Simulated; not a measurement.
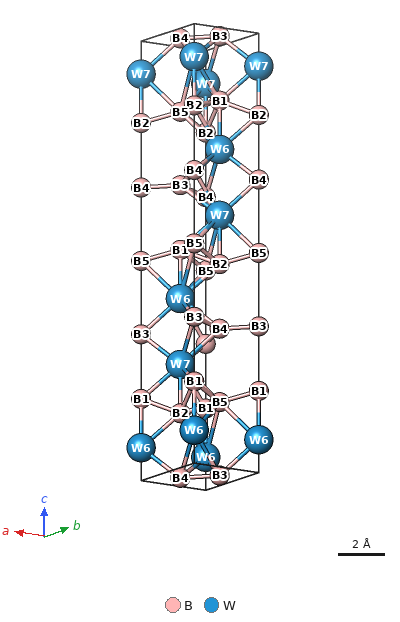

Fig. 1: The structure as given in the input (ball-and-stick view of the cell 3 times as large as that of the calculation, set on its symmetry axes, seen at an oblique angle; atoms are numbered from 1 in the order of the input). Near neighbours in the crystal (not all of them lie inside the picture): B has 6 B at 1.78 to 1.92 Å and 4 W at 2.31 to 2.32 Å; B has 3 B at 1.74 Å and 6 W at 2.34 to 2.35 Å; B has 6 B at 1.78 Å and 6 W at 2.59 Å; W has 13 B at 2.31 to 2.59 Å.

## Geometry relaxation of W2B5 (part 1 of 2)

- system: W2B5 (7 atoms in the cell)
- method: DFT, PBE, plane-wave PAW, default files, scalar-relativistic, no spin polarisation

The structure derives from an entry of the Crystallography Open Database. It belongs to a series of runs on one base structure; here: ions relaxed at fixed cell. Figures and captions count atoms from 1; the log counts them from 0 in places.

Log:
```
Warning: output.stress: scf.convergence.dr2_threshold = 1e-7 eV (the SCF's general default) is looser than the 7e-10 eV advised for a printed stress (1e-10 eV for each atom of the cell: 7). What an SCF threshold leaves in a stress goes as its square root, and in the free energy as the threshold itself, and one threshold admits the most on a small cell: of the crystals measured, under no hybrid functional and no lock of the moments, on runs that ended without the residual-converged pass, on stresses that held no estimate of that error, the worst erred by over 100 MPa in a component at 1e-7 eV an atom and by under 5 at 1e-10. Every solve of this run answers to scf.convergence.dr2_threshold, and the tensor of one is reported: a single SCF on the reported geometry and on this run's grids (its basis.xc_grid and basis.ecutrho_ratio typed), with scf.convergence.dr2_threshold at 7e-10 eV or tighter, prints it and tightens no other solve. Else set scf.convergence.dr2_threshold to 7e-10 eV or tighter. The threshold is an SCF's pass mark: one that does not reach it within its budget of iterations ends unconverged, or closes short of it on a stop that the run arms, and scf.convergence.dr2_threshold's page says what that costs each kind of run
basis.fft_grid_basis auto: the FFT boxes are laid along the combinations [[1, 0, -1], [0, 1, -1], [0, 0, 1]] of the cell's own vectors, 3.011, 3.011 and 7.190 Å long. The dense box has 24×24×50 points. Along the cell's own vectors, as sized, it would have 50×50×50, 4.34 times as many. Of the 12 symmetry operations that the crystal satisfies within crystal.symmetry.tolerance (time reversal apart; of a slab, those that keep its plane) the dense box along the cell's own vectors carries 12, and the one as laid loses 8 of those. basis.fft_grid_basis: typed keeps the cell's own vectors: state it where this run's energies or levels are differenced outside the engine with another run's, or held beside a run that keeps those vectors.
W: output.efg is read without spin–orbit coupling, which moves field gradients at and beside such atoms by some per cent and up to a factor of two; PAW files take it under magnetization.noncollinear and magnetization.spin_orbit
Engine: dft, aarch64-unknown-linux-gnu
Pseudopotentials: kind: paw
Pseudopotential: B, paw, valence charge 3, recommended cutoff 420 eV (normal), B.paw
Pseudopotential: W, paw, valence charge 14, recommended cutoff 420 eV (normal), W.paw
Functional definition: PBE
  parameter kappa = 0.804
  parameter beta = 0.06672455060314922
  exchange = pbe_x(kappa = kappa, mu = beta*pi^2/3)
  correlation = pbe_c(beta = beta)
Crystal: 7 atoms, lattice volume = 54.777 Å³
Basis set: ecut = 420 eV, 1031 PW (Γ), FFT grids on a1−a3, a2−a3, a3, exchange–correlation on 48×48×100 points (8 copies of the dense FFT grid, shifted against one another)
Bands: 29, of which v1, the nominal top of the filled ones, is band 22 counted from 1 (21 counted from 0)
Symmetry: 12 space group operations
Space group: R-3m (ITA 166), of the structure as read, at distance tolerance 3.8e-5 Å
k-points: 231 of 2197
Non-local potential: B, projectors of the file, l = 0: 2, l = 1: 2, l = 2: 1
Non-local potential: W, projectors of the file, l = 0: 3, l = 1: 2, l = 2: 2, l = 3: 1
PAW form: soft (Blöchl's): semilocal exchange-correlation on the pseudo side does not see the compensation charge
PAW one-centre angular grid: B, 110 points (default); XC on 64 Gauss nodes
PAW one-centre angular grid: W, 590 points (default); XC on 64 Gauss nodes
Initial density: superposition of atomic densities (neutral atoms: chi_scale 0, normalization atom), corrected by the library's trained network
Initial wavefunctions: pseudopotential atomic-orbital guess
Functional: x = pbe(κ = 0.804, μ = 0.2195149727645171), c = pbe(β = 0.06672455060314922)
SCF iter   1: F=—  HF=-21547.079347 eV  |F-HF|=—  |Δ(HF+E_count)|=         —  Δρ=5.95e-3  dr2=1.33e-2  ethr=1.77e-3  ⟨swp⟩=6.0  Hψ=30567  notcnv=0  defer=15
preconditioner: auto → Kerker (q_TF=auto, 2.620 Å⁻¹)  [metal: Δε(μ)=0.010 eV  Ē_g=9.956 eV  σ=0.050 eV  W_gap=0.05  n_scr=16 (ndim 8)  ℏωp=26.1 eV  f_vac=0.000  D(μ)=1.97/eV (n_scr^D=16)]
SCF iter   2: F=—  HF=-21547.079226 eV  |F-HF|=—  |Δ(HF+E_count)|=   1.21e-4  Δρ=3.50e-3  dr2=4.60e-3  ethr=3.10e-5  ⟨swp⟩=1.2  Hψ=8607  notcnv=0  defer=17
SCF iter   3: F=—  HF=-21547.079135 eV  |F-HF|=—  |Δ(HF+E_count)|=   9.07e-5  Δρ=3.34e-4  dr2=7.50e-5  ethr=1.07e-5  ⟨swp⟩=2.5  Hψ=9290  notcnv=0  defer=17
iter 4 did not close the SCF: its close was put off for the readings that it lacked (scf_convergence_deferred on its scf_iter line)
SCF iter   4: F=-21547.079120 eV  HF=-21547.079123 eV  |F-HF|=2.55e-6  |Δ(HF+E_count)|=   1.21e-5  Δρ=7.62e-5  dr2=4.06e-6  ethr=1.74e-7  ⟨swp⟩=2.2  Hψ=9625  notcnv=0  defer=17
iter 5 did not close the SCF: its close was put off for the readings that it lacked (scf_convergence_deferred on its scf_iter line)
SCF iter   5: F=-21547.079123 eV  HF=-21547.079123 eV  |F-HF|=1.42e-7  |Δ(HF+E_count)|=   9.15e-8  Δρ=1.29e-5  dr2=1.83e-7  ethr=9.45e-9  ⟨swp⟩=2.6  Hψ=10072  notcnv=0  defer=17
SCF iter   6: F=-21547.079123 eV  HF=-21547.079123 eV  |F-HF|=4.29e-9  |Δ(HF+E_count)|=   1.27e-8  Δρ=1.98e-6  dr2=5.30e-9  ethr=4.26e-10  ⟨swp⟩=1.9  Hψ=17018  notcnv=0
SCF 1 converged in 6 iterations: F = -21547.079123 eV  dr2 = 5.30e-9
  greatest PAW one-centre occupation: 0.999 electrons in one spin orbital (limit 2), on the W atom at site 6 (counted from 0), in its partial waves of l = 0
relax step   1: F+E_penalty+E_count = -21547.07912284 eV  Δ(F+E_penalty+E_count) = +0.000e0 eV  max|allowed force component| = 4.906e-1 eV/Å  Δτ_max = 0.0000 Å  (6 SCF iters, dr2 threshold 1.00e-5 eV, accepted)
Initial density: handed on by an earlier stage of this run
Initial wavefunctions: those handed on with the density
iter 1 solved again at ethr=5.20e-5 eV; its pass at ethr=3.10e-3 eV (dr2=2.24e-2 eV) is discarded
SCF iter   1: F=—  HF=-21547.108819 eV  |F-HF|=—  |Δ(HF+E_count)|=         —  Δρ=3.08e-3  dr2=2.21e-2  ethr=5.20e-5  ⟨swp⟩=1.0  Hψ=20219  notcnv=0  defer=267
preconditioner: auto → Kerker (q_TF=auto, 2.620 Å⁻¹)  [metal: Δε(μ)=0.004 eV  Ē_g=9.985 eV  σ=0.050 eV  W_gap=0.02  n_scr=16 (ndim 8)  ℏωp=26.1 eV  f_vac=0.000  D(μ)=2.02/eV (n_scr^D=16)]
SCF iter   2: F=—  HF=-21547.106987 eV  |F-HF|=—  |Δ(HF+E_count)|=   1.83e-3  Δρ=1.84e-3  dr2=8.92e-3  ethr=5.14e-5  ⟨swp⟩=1.0  Hψ=6426  notcnv=0  defer=267
SCF iter   3: F=—  HF=-21547.105766 eV  |F-HF|=—  |Δ(HF+E_count)|=   1.22e-3  Δρ=2.40e-4  dr2=1.06e-4  ethr=2.07e-5  ⟨swp⟩=2.0  Hψ=7179  notcnv=0  defer=267
iter 4 did not close the SCF: its close was put off for the readings that it lacked (scf_convergence_deferred on its scf_iter line)
SCF iter   4: F=-21547.105745 eV  HF=-21547.105747 eV  |F-HF|=2.03e-6  |Δ(HF+E_count)|=   1.93e-5  Δρ=4.86e-5  dr2=2.58e-6  ethr=2.47e-7  ⟨swp⟩=2.0  Hψ=8710  notcnv=0  defer=267
iter 5 did not close the SCF: its close was put off for the readings that it lacked (scf_convergence_deferred on its scf_iter line)
SCF iter   5: F=-21547.105747 eV  HF=-21547.105747 eV  |F-HF|=2.00e-8  |Δ(HF+E_count)|=   4.19e-7  Δρ=7.95e-6  dr2=3.62e-8  ethr=5.99e-9  ⟨swp⟩=2.0  Hψ=9366  notcnv=0  defer=267
SCF iter   6: F=-21547.105747 eV  HF=-21547.105747 eV  |F-HF|=4.37e-10  |Δ(HF+E_count)|=   4.87e-9  Δρ=1.50e-6  dr2=9.85e-10  ethr=8.42e-11  ⟨swp⟩=1.0  Hψ=18539  notcnv=0
SCF 2 converged in 6 iterations: F = -21547.105747 eV  dr2 = 9.85e-10
relax step   2: F+E_penalty+E_count = -21547.10574664 eV  Δ(F+E_penalty+E_count) = -2.662e-2 eV  max|allowed force component| = 2.214e-1 eV/Å  Δτ_max = 0.0172 Å  (6 SCF iters, dr2 threshold 1.50e-5 eV, accepted)
SCF iter   1: F=—  HF=-21547.115555 eV  |F-HF|=—  |Δ(HF+E_count)|=         —  Δρ=2.73e-3  dr2=1.29e-2  ethr=4.51e-4  ⟨swp⟩=3.6  Hψ=16449  notcnv=0  defer=273
preconditioner: auto → Kerker (q_TF=auto, 2.620 Å⁻¹)  [metal: Δε(μ)=0.008 eV  Ē_g=9.998 eV  σ=0.050 eV  W_gap=0.04  n_scr=16 (ndim 8)  ℏωp=26.1 eV  f_vac=0.000  D(μ)=2.04/eV (n_scr^D=16)]
SCF iter   2: F=—  HF=-21547.114345 eV  |F-HF|=—  |Δ(HF+E_count)|=   1.21e-3  Δρ=1.64e-3  dr2=5.16e-3  ethr=2.99e-5  ⟨swp⟩=1.0  Hψ=8547  notcnv=0  defer=273
SCF iter   3: F=—  HF=-21547.113523 eV  |F-HF|=—  |Δ(HF+E_count)|=   8.22e-4  Δρ=1.91e-4  dr2=5.68e-5  ethr=1.20e-5  ⟨swp⟩=2.1  Hψ=7521  notcnv=0  defer=273
SCF iter   4: F=—  HF=-21547.113520 eV  |F-HF|=—  |Δ(HF+E_count)|=   3.27e-6  Δρ=3.85e-5  dr2=1.58e-6  ethr=1.32e-7  ⟨swp⟩=2.0  Hψ=9021  notcnv=0  defer=273
iter 5 did not close the SCF: its close was put off for the readings that it lacked (scf_convergence_deferred on its scf_iter line)
SCF iter   5: F=-21547.113520 eV  HF=-21547.113520 eV  |F-HF|=1.31e-8  |Δ(HF+E_count)|=   2.40e-7  Δρ=6.22e-6  dr2=2.37e-8  ethr=3.68e-9  ⟨swp⟩=2.1  Hψ=9161  notcnv=0  defer=273
SCF iter   6: F=-21547.113520 eV  HF=-21547.113520 eV  |F-HF|=1.82e-10  |Δ(HF+E_count)|=   2.30e-9  Δρ=1.26e-6  dr2=6.18e-10  ethr=5.51e-11  ⟨swp⟩=1.1  Hψ=18473  notcnv=0
SCF 3 converged in 6 iterations: F = -21547.113520 eV  dr2 = 6.18e-10
relax step   3: F+E_penalty+E_count = -21547.11351977 eV  Δ(F+E_penalty+E_count) = -7.773e-3 eV  max|allowed force component| = 1.990e-2 eV/Å  Δτ_max = 0.0187 Å  (6 SCF iters, dr2 threshold 3.06e-6 eV, accepted)
iter 1 solved again at ethr=1.53e-12 eV; its pass at ethr=3.10e-3 eV (dr2=6.58e-10 eV) is discarded
SCF iter   1: F=—  HF=-21547.113511 eV  |F-HF|=—  |Δ(HF+E_count)|=         —  Δρ=1.32e-6  dr2=6.63e-10  ethr=1.53e-12  ⟨swp⟩=1.4  Hψ=20214  notcnv=0  defer=272
preconditioner: auto → Kerker (q_TF=auto, 2.620 Å⁻¹)  [metal: Δε(μ)=0.006 eV  Ē_g=9.996 eV  σ=0.050 eV  W_gap=0.03  n_scr=16 (ndim 8)  ℏωp=26.1 eV  f_vac=0.000  D(μ)=2.04/eV (n_scr^D=16)]
iter 2 did not close the SCF: its close was put off for the readings that it lacked (scf_convergence_deferred on its scf_iter line)
SCF iter   2: F=-21547.113520 eV  HF=-21547.113520 eV  |F-HF|=9.46e-11  |Δ(HF+E_count)|=   8.44e-6  Δρ=7.76e-7  dr2=2.71e-10  ethr=1.53e-12  ⟨swp⟩=2.0  Hψ=10840  notcnv=0  defer=272
iter 3 did not close the SCF: its close was put off for the readings that it lacked (scf_convergence_deferred on its scf_iter line)
SCF iter   3: F=-21547.113520 eV  HF=-21547.113520 eV  |F-HF|=7.28e-12  |Δ(HF+E_count)|=  2.18e-11  Δρ=1.70e-7  dr2=1.15e-11  ethr=1.00e-12  ⟨swp⟩=2.1  Hψ=8895  notcnv=0  defer=272
iter 4 did not close the SCF: its close was put off for the readings that it lacked (scf_convergence_deferred on its scf_iter line)
SCF iter   4: F=-21547.113520 eV  HF=-21547.113520 eV  |F-HF|=1.09e-11  |Δ(HF+E_count)|=    0.00e0  Δρ=8.37e-8  dr2=2.34e-12  ethr=1.00e-12  ⟨swp⟩=1.0  Hψ=6424  notcnv=0  defer=272
iter 5 did not close the SCF: its close was put off for the readings that it lacked (scf_convergence_deferred on its scf_iter line)
SCF iter   5: F=-21547.113520 eV  HF=-21547.113520 eV  |F-HF|=0.00e0  |Δ(HF+E_count)|=  7.28e-12  Δρ=8.45e-9  dr2=3.35e-14  ethr=1.00e-12  ⟨swp⟩=1.0  Hψ=6424  notcnv=0  defer=272
SCF iter   6: F=-21547.113520 eV  HF=-21547.113520 eV  |F-HF|=7.28e-12  |Δ(HF+E_count)|=    0.00e0  Δρ=1.63e-9  dr2=6.50e-16  ethr=1.00e-12  ⟨swp⟩=1.0  Hψ=14047  notcnv=0
SCF 4 converged in 6 iterations: F = -21547.113520 eV  dr2 = 6.50e-16
relax step   4: F+E_penalty+E_count = -21547.11351977 eV  Δ(F+E_penalty+E_count) = -1.455e-10 eV  max|allowed force component| = 1.990e-2 eV/Å  Δτ_max = 0.0000 Å  (6 SCF iters, accepted)
```

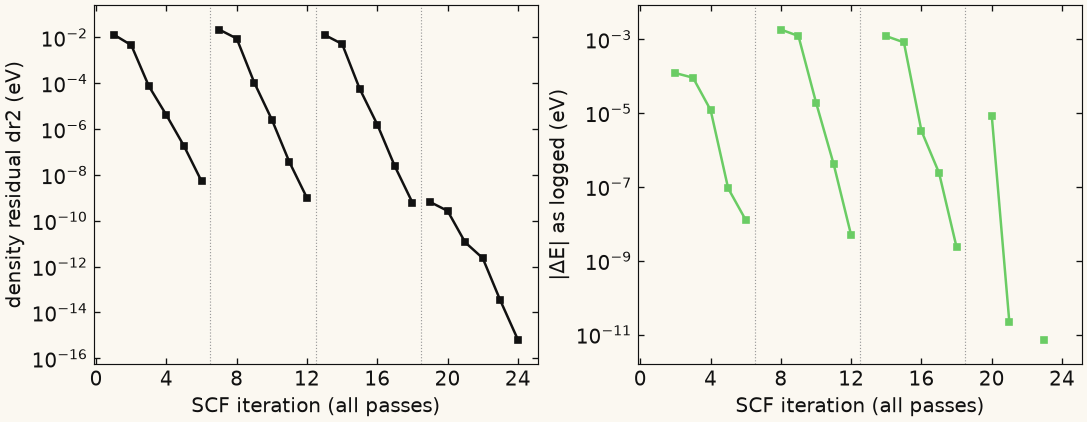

Fig. 2: Convergence of the self-consistent field: density residual dr2 and size of the energy change against the SCF iteration. The dotted lines part the SCF passes of the relaxation: geometry steps, rejected trials and re-solves on a re-selected basis. The passes take 6, 6, 6 and 6 iterations.

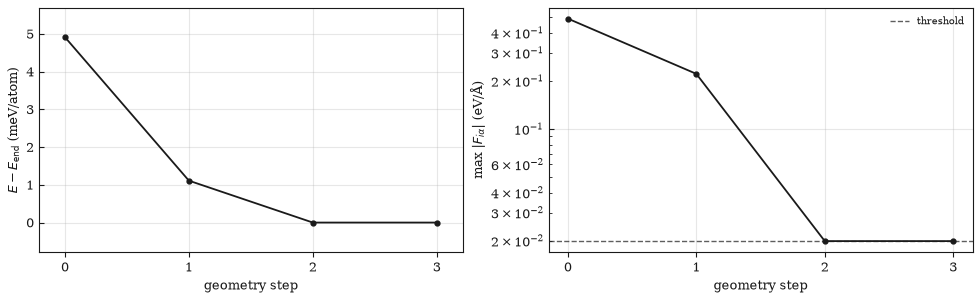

Fig. 3: Progress of the relaxation, step by step (the first geometry is step 0 here and step 1 in the log).

The run behind this (7 atoms in its input) needed 59 s on one thread of Arm Neoverse V2, with a peak memory of 0.62 GiB. Command: `dft run input.yaml --threads 1 --pin off --max-ram 3072MiB --backend cpu --events-out ev --progress --plain --runs-dir out`. The host was shared, so the time is rough. The program was a development build.
